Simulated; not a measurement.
## Run report: SrCl2, phonon calculation

System: SrCl2 (3 atoms in the cell).
Method: DFT, r2SCAN, PAW with the program's default frozen-core files, scalar-relativistic; harmonic phonons by finite displacements, no spin polarisation.

The structure derives from an entry of the Crystallography Open Database. It belongs to a series of runs on one base structure; here: zone-centre phonons by PAW under 10 GPa.

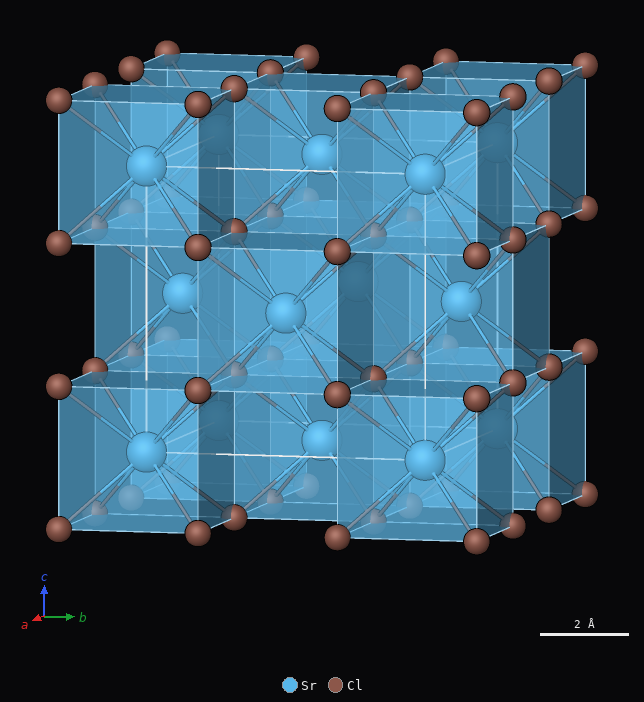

Figure 1. The structure as given in the input (polyhedral view of the cell 4 times as large as that of the calculation, set on its symmetry axes, seen slightly off an axis; polyhedra are completed across the faces of the cell).

## The input
```yaml
crystal:
  lattice:
    - [3.29578811192, 3.29578811192, 0.0]
    - [-3.29578811192, 3.29578811192, 0.0]
    - [0.0, 3.29578811192, 3.29578811192]
  atoms:
    - { symbol: Sr, position: [0.0, 0.0, 0.0] }
    - { symbol: Cl, position: [0.25, 0.75, 0.5] }
    - { symbol: Cl, position: [0.75, 0.25, 0.5] }
kpoints:
  mp_grid: { grid: [6, 6, 6] }
scf:
  occupations: { method: fixed }
hamiltonian:
  xc: r2scan
  pseudopotentials: { kind: paw }
phonons:
  supercell: [1, 1, 1]
```

Hardware: 1 thread of Arm Neoverse V1, 24 GiB of memory available, shared host.

Command:
```bash
dft run input.yaml --threads 1 --pin off --max-ram 3072MiB --backend cpu --events-out ev --progress --plain --runs-dir out
```

## What the program printed
```
Engine: dft, aarch64-unknown-linux-gnu
Pseudopotentials: kind: paw
Pseudopotential: Sr, paw, valence charge 10, recommended cutoff 500 eV (meta_gga), Sr.paw
Pseudopotential: Cl, paw, valence charge 7, recommended cutoff 500 eV (meta_gga), Cl.paw
Functional definition: r2SCAN
  parameter k0 = 0.174
  parameter k1 = 0.065
  parameter a1 = 4.9479
  exchange = r2scan_x(k0 = k0, k1 = k1, a1 = a1)
  correlation = r2scan_c
Crystal: 3 atoms, lattice volume = 71.599 Å³
Basis set: ecut = 500 eV, 1837 PW (Γ), exchange–correlation on 216×216×216 points (216 copies of the dense FFT grid, shifted against one another)
Bands: 16, of which v1, the nominal top of the filled ones, is band 12 counted from 1 (11 counted from 0)
Symmetry: 48 space group operations
k-points: 16 of 216
Non-local potential: Sr, projectors of the file, l = 0: 3, l = 1: 2, l = 2: 2
Non-local potential: Cl, projectors of the file, l = 0: 2, l = 1: 2, l = 2: 2
PAW form: soft (Blöchl's): semilocal exchange-correlation on the pseudo side does not see the compensation charge
PAW frozen core: Sr, regenerated for the run's functional (the file was generated under x = pbe(κ = 0.804, μ = 0.2195149727645171), c = pbe(β = 0.06672455060314922))
PAW frozen core: Cl, regenerated for the run's functional (the file was generated under x = pbe(κ = 0.804, μ = 0.2195149727645171), c = pbe(β = 0.06672455060314922))
PAW one-centre angular grid: Sr, 302 points (default); XC on 160 Gauss nodes
PAW one-centre angular grid: Cl, 302 points (default); XC on 160 Gauss nodes
Initial density: superposition of atomic densities (neutral atoms: chi_scale 0, normalization atom), corrected by the library's trained network
Initial wavefunctions: pseudopotential atomic-orbital guess
Functional: x = r2scan, c = r2scan; τ floored in thin density (d = 2e-4 eV/Å³)
SCF iter   1: F=—  HF=-5730.279960 eV  |F-HF|=—  |Δ(HF+E_count)|=         —  Δρ=4.21e-3  dr2=6.92e-3  dr2_τ=1.50e-2  ethr=1.77e-3  ⟨swp⟩=6.2  Hψ=1550  notcnv=0  defer=24
preconditioner: auto → none  [insulator: Δε(μ)=5.876 eV  Ē_g=15.377 eV  n_scr=14 (ndim 8)  ℏωp=20.6 eV  f_vac=0.067  ε∞_Penn≈2.8]
SCF iter   2: F=—  HF=-5730.346781 eV  |F-HF|=—  |Δ(HF+E_count)|=   6.68e-2  Δρ=2.23e-3  dr2=1.73e-3  dr2_τ=1.49e-4  ethr=2.88e-5  ⟨swp⟩=3.0  Hψ=645  notcnv=0  defer=32
SCF iter   3: F=—  HF=-5730.346956 eV  |F-HF|=—  |Δ(HF+E_count)|=   1.74e-4  Δρ=5.17e-4  dr2=2.10e-4  dr2_τ=4.09e-5  ethr=7.21e-6  ⟨swp⟩=3.1  Hψ=473  notcnv=0  defer=32
SCF iter   4: F=—  HF=-5730.346889 eV  |F-HF|=—  |Δ(HF+E_count)|=   6.69e-5  Δρ=5.34e-5  dr2=8.31e-7  dr2_τ=7.43e-7  ethr=8.76e-7  ⟨swp⟩=2.0  Hψ=368  notcnv=0  defer=32
SCF iter   5: F=—  HF=-5730.346901 eV  |F-HF|=—  |Δ(HF+E_count)|=   1.22e-5  Δρ=1.85e-5  dr2=1.19e-7  dr2_τ=1.95e-8  ethr=3.46e-9  ⟨swp⟩=2.1  Hψ=449  notcnv=0  defer=16
SCF iter   6: F=—  HF=-5730.346901 eV  |F-HF|=—  |Δ(HF+E_count)|=   1.45e-8  Δρ=3.77e-6  dr2=1.23e-8  dr2_τ=6.12e-9  ethr=4.95e-10  ⟨swp⟩=2.0  Hψ=448  notcnv=0  defer=16
SCF iter   7: F=—  HF=-5730.346901 eV  |F-HF|=—  |Δ(HF+E_count)|=  7.70e-10  Δρ=1.42e-6  dr2=1.79e-9  dr2_τ=9.18e-11  ethr=5.14e-11  ⟨swp⟩=2.9  Hψ=470  notcnv=0  defer=16
SCF iter   8: F=-5730.346901 eV  HF=-5730.346901 eV  |F-HF|=8.19e-12  |Δ(HF+E_count)|=  4.04e-10  Δρ=1.87e-7  dr2=2.48e-11  dr2_τ=3.47e-13  ethr=1.00e-12  ⟨swp⟩=8.4  Hψ=1943  notcnv=0
SCF 1 converged in 8 iterations: F = -5730.346901 eV  dr2 = 2.48e-11
  greatest PAW one-centre occupation: 0.988 electrons in one spin orbital (limit 2), on the Sr atom at site 0 (counted from 0), in its partial waves of l = 0
Initial density: handed on by an earlier stage of this run
Initial wavefunctions: those handed on with the density
iter 1 solved again at ethr=1.00e-12 eV; its pass at ethr=3.10e-3 eV (dr2=2.60e-11 eV) is discarded
SCF iter   1: F=—  HF=-5730.346901 eV  |F-HF|=—  |Δ(HF+E_count)|=         —  Δρ=1.87e-7  dr2=2.48e-11  dr2_τ=3.47e-13  ethr=1.00e-12  ⟨swp⟩=2.1  Hψ=1259  notcnv=0
preconditioner: auto → none  [insulator: Δε(μ)=5.833 eV  Ē_g=15.339 eV  n_scr=14 (ndim 8)  ℏωp=20.6 eV  f_vac=0.068  ε∞_Penn≈2.8]
SCF iter   2: F=-5730.346901 eV  HF=-5730.346901 eV  |F-HF|=9.09e-13  |Δ(HF+E_count)|=  8.19e-12  Δρ=7.40e-8  dr2=1.51e-12  dr2_τ=1.21e-12  ethr=1.00e-12  ⟨swp⟩=4.9  Hψ=929  notcnv=0
SCF 2 converged in 2 iterations: F = -5730.346901 eV  dr2 = 1.51e-12
Symmetry: 8 space group operations
k-points: 30 of 216 (time reversal used)
iter 1 solved again at ethr=5.96e-8 eV; its pass at ethr=3.10e-3 eV (dr2=1.43e-5 eV) is discarded
SCF iter   1: F=—  HF=-5730.346883 eV  |F-HF|=—  |Δ(HF+E_count)|=         —  Δρ=5.93e-5  dr2=3.33e-6  dr2_τ=2.26e-7  ethr=5.96e-8  ⟨swp⟩=3.0  Hψ=2962  notcnv=0  defer=57
SCF iter   2: F=—  HF=-5730.346880 eV  |F-HF|=—  |Δ(HF+E_count)|=   3.59e-6  Δρ=2.11e-5  dr2=1.87e-7  dr2_τ=3.22e-8  ethr=1.39e-8  ⟨swp⟩=2.0  Hψ=660  notcnv=0  defer=53
SCF iter   3: F=—  HF=-5730.346882 eV  |F-HF|=—  |Δ(HF+E_count)|=   2.01e-6  Δρ=8.04e-6  dr2=2.22e-8  dr2_τ=2.10e-9  ethr=7.79e-10  ⟨swp⟩=2.0  Hψ=840  notcnv=0  defer=43
SCF iter   4: F=—  HF=-5730.346882 eV  |F-HF|=—  |Δ(HF+E_count)|=   2.15e-8  Δρ=8.45e-7  dr2=2.32e-10  dr2_τ=4.78e-11  ethr=9.26e-11  ⟨swp⟩=2.8  Hψ=855  notcnv=0  defer=43
SCF iter   5: F=-5730.346882 eV  HF=-5730.346882 eV  |F-HF|=9.09e-12  |Δ(HF+E_count)|=  4.21e-10  Δρ=1.04e-7  dr2=2.99e-12  dr2_τ=1.03e-12  ethr=1.00e-12  ⟨swp⟩=5.4  Hψ=2767  notcnv=0
SCF 3 converged in 5 iterations: F = -5730.346882 eV  dr2 = 2.99e-12
Symmetry: 4 space group operations
k-points: 46 of 216 (time reversal used)
iter 1 solved again at ethr=3.30e-8 eV; its pass at ethr=3.10e-3 eV (dr2=7.92e-6 eV) is discarded
SCF iter   1: F=—  HF=-5730.346880 eV  |F-HF|=—  |Δ(HF+E_count)|=         —  Δρ=4.56e-5  dr2=1.64e-6  dr2_τ=1.09e-7  ethr=3.30e-8  ⟨swp⟩=3.4  Hψ=3959  notcnv=0  defer=63
SCF iter   2: F=—  HF=-5730.346884 eV  |F-HF|=—  |Δ(HF+E_count)|=   3.65e-6  Δρ=1.78e-5  dr2=1.27e-7  dr2_τ=1.55e-8  ethr=6.84e-9  ⟨swp⟩=2.0  Hψ=1012  notcnv=0  defer=46
SCF iter   3: F=—  HF=-5730.346884 eV  |F-HF|=—  |Δ(HF+E_count)|=   5.04e-8  Δρ=6.77e-6  dr2=1.64e-8  dr2_τ=1.51e-9  ethr=5.30e-10  ⟨swp⟩=2.0  Hψ=1243  notcnv=0  defer=46
SCF iter   4: F=—  HF=-5730.346884 eV  |F-HF|=—  |Δ(HF+E_count)|=   1.32e-8  Δρ=8.75e-7  dr2=3.52e-10  dr2_τ=5.10e-11  ethr=6.85e-11  ⟨swp⟩=2.4  Hψ=1151  notcnv=0  defer=46
SCF iter   5: F=—  HF=-5730.346884 eV  |F-HF|=—  |Δ(HF+E_count)|=  3.78e-10  Δρ=2.48e-7  dr2=2.53e-11  dr2_τ=3.14e-12  ethr=1.47e-12  ⟨swp⟩=2.0  Hψ=1169  notcnv=0  defer=46
SCF iter   6: F=-5730.346884 eV  HF=-5730.346884 eV  |F-HF|=0.00e0  |Δ(HF+E_count)|=  3.09e-11  Δρ=3.92e-8  dr2=4.26e-13  dr2_τ=1.23e-13  ethr=1.00e-12  ⟨swp⟩=6.8  Hψ=3709  notcnv=0
SCF 4 converged in 6 iterations: F = -5730.346884 eV  dr2 = 4.26e-13
SCF converged after 2 iterations
Free energy (F): -5730.346901 eV
Harris-Foulkes:  -5730.346901 eV  (|F-HF|=9.09e-13)
Internal energy: -5730.346901 eV  (E = F + TS)
E sigma→0 (E₀):  -5730.346901 eV
Fermi energy:    4.525470 eV
--- Per-component energies (eV) ---
  E_band       = -121.973564
  E_kinetic    = 575.505672
  E_local      = -1076.570007  (includes V_loc(G=0)·N_el)
  E_nonlocal   = 258.646683
  E_hartree    = 290.998853
  E_xc         = -376.049693
  E_vxc        = -452.405753  (∫ρ·V_xc dr)
  E_paw        = -4048.977883  (= ΣΔE_a)
  E_vpaw       = -32.375321  (= ΣTr[D̂ρ^β])
  E_aug_tail   = 0.000080  (compensation charges beyond the density's cutoff)
  E_vtau       = 23.227384  (kinetic-family band-sum trace: ∫τ·v_τ [+ j·A + Jᵃ·Aᵃ] dr)
  E_ewald      = -1353.481756
  E_core_change = -0.418850  (= ΣΔE_core)
  E_smearing   = -0.000000  (= −TS)
  E_closure    = 0.000000  (closes the sum)
  Σ components = -5730.346901   (vs F -5730.346901, Δ=0.00e0)
--- Forces (eV/Å), atoms counted from 1 ---
  atom   1  Sr    -0.00000000     0.00000000    -0.00000000
  atom   2  Cl    -0.00000000     0.00000000     0.00000000
  atom   3  Cl     0.00000000     0.00000000    -0.00000000
  max |Σ_I F_I| component: 7.95e-19 eV/Å
--- Band table (eV; the first three rows and the last of 16) ---
  k-point 0: bands = ["-28.8069", "-10.2677", "-10.2677", "-10.2677", "-9.9614", "-8.6765", "1.7014", "1.7014", "1.7014", "4.1077", "4.1077", "4.1077", "11.0492", "11.0492", "11.1597", "14.3313"]
  k-point 1: bands = ["-28.8035", "-10.7622", "-10.2879", "-10.2879", "-9.3175", "-8.8081", "1.7913", "1.7913", "2.2879", "3.1219", "4.1309", "4.1309", "11.3130", "11.3714", "11.9273", "13.7816"]
  k-point 2: bands = ["-28.7968", "-11.1504", "-10.3280", "-10.3280", "-9.0510", "-8.5995", "1.6252", "2.0294", "2.0294", "3.6576", "4.0757", "4.0757", "10.7748", "12.2821", "13.2839", "13.5514"]
  k-point 15: bands = ["-28.7943", "-10.9746", "-10.8054", "-10.3323", "-8.7698", "-8.5510", "1.6120", "1.7755", "2.8305", "3.0335", "4.0091", "4.0908", "11.2216", "12.3131", "13.0517", "13.2084"]
--- Phonons: 2 displaced members + reference (amplitude 0.0025 Å, Σ member SCF iterations 11) ---
  symmetry images taken by strict's conditions (phonons.symmetry_images: auto; settled by no image being taken that strict refuses)
  ASR residual: 1.748e-4 → 0.000e0 eV/Å²; symmetrization residual: 9.721e-6 eV/Å²
  largest component of a force at the reference: 1.0e-18 eV/Å
  ASR residual per site (eV/Å²): 1.75e-4 4.08e-5 4.08e-5
  Γ frequencies (cm⁻¹): 0.00 0.00 0.00 207.83 207.83 207.83 243.13 243.13 243.13
  density of states and harmonic sums: on the 16×16×19 q-mesh, interpolated from the force constants of a 1×1×1 supercell (no non-analytic term)
  largest difference from the sums on the solved wave vectors: F 5.04e-1 eV, S 7.62e-4 and C_V 2.58e-4 eV/K
  zero-point energy: 0.099717 eV/cell   skipped modes (ω ≤ 0): 3   left out of the sums: 6.85e-5 of the cell's modes: C_V's classical limit lies that fraction below 3 k_B per atom; for a crystal, a wire or a layer, F and S can be off by more, and a phonons.interpolated_qmesh denser along its periods is the remedy for the sampling
```

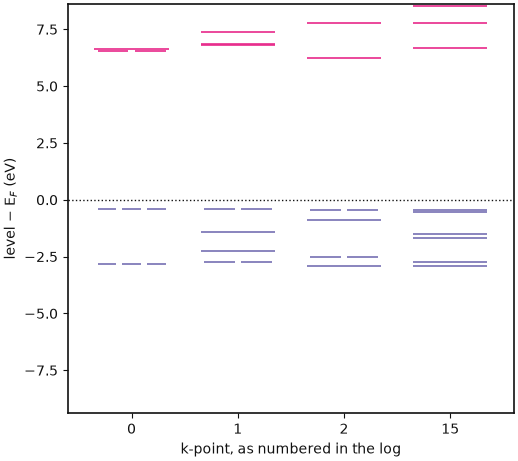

Figure 2. Kohn–Sham levels near the Fermi level (dotted) at the few k-points that the log prints; levels within 0.02 eV of each other stand side by side. Among these points the highest filled and lowest empty levels are 6.64 eV apart; the gap on the full mesh, 5.83 eV, has an edge at a point that isn't printed.

## Summary

```tsv
quantity	value
outcome	converged
space group (tolerance 0.01 Å)	Fm-3m (225)
electrons treated	24
free energy	−5730.3469 eV
Fermi energy	4.525 eV
gap on the k-point mesh	5.83 eV
largest force (length of the vector)	under 0.001 eV/Å
wall time	35 s
peak memory	1 GiB
```
